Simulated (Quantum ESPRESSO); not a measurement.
# Lattice vibrations of Li along high-symmetry lines

Li in the hexagonal space group P6₃/mmc; a = 2.987 Å and c = 4.914 Å. The phonons were computed with LDA in Quantum ESPRESSO by linear response on a 4 × 4 × 2 mesh of wavevectors (a plane-wave cutoff of 1102 eV and 16 × 16 × 8 k-points), at the computed lattice constants. The density of states beside it is slightly smoothed.

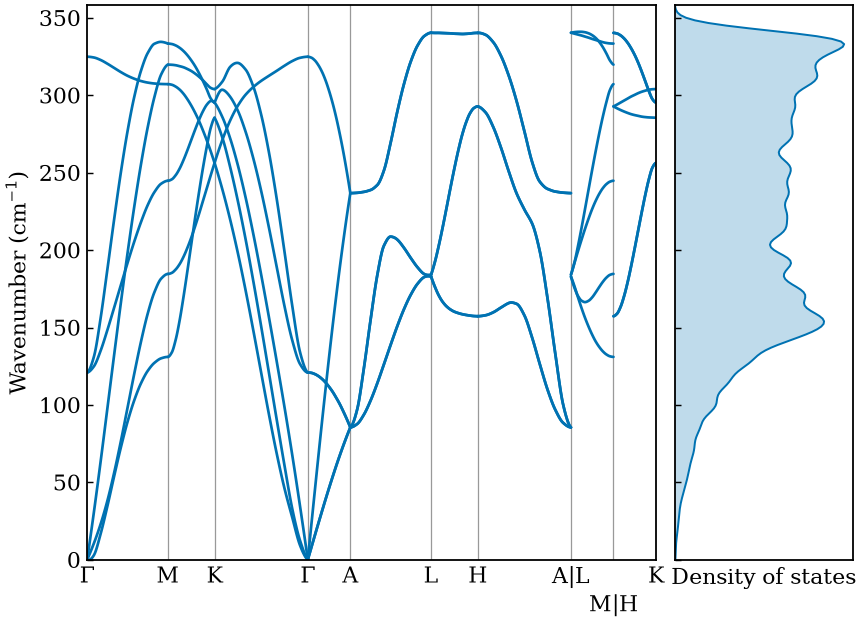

Six branches are drawn, three for each of the two atoms of the primitive cell. The highest frequency on these lines is 341 cm⁻¹, between L and M, about 17 % of the way from L. Half of the modes lie below 229 cm⁻¹. Along Γ–A, for example, the two lowest branches coincide: they are the transverse acoustic pair, which reaches 85.5 cm⁻¹ at A.

Li normally takes another structure (Im3̄m).

The underlying crystal structure is not the ambient form of Li, or its cell was measured under non-ambient conditions.

Measured cost of this study's runs, whether or not they are used above (LDA, Li, 2 atoms, k-mesh 16×16×8, cutoff 81 Ry), on shared hosts:

| program | run | q-mesh | hardware | wall time |
| --- | --- | --- | --- | --- |
| Quantum ESPRESSO's pw.x | SCF | – | 4 MPI ranks of Arm Neoverse V1 | 12 s |
| Quantum ESPRESSO's ph.x | phonons by linear response | 4×4×2 | 4 MPI ranks of Arm Neoverse V1 | 56 min |
| Quantum ESPRESSO's matdyn.x | phonon dispersion | 4×4×2 | 1 thread of Arm Neoverse V1 | 0.47 s |

Each time is that of one step. Some steps read the files of earlier runs, which need not all be listed here.

[This study's Quantum ESPRESSO runs used version 7.5.]
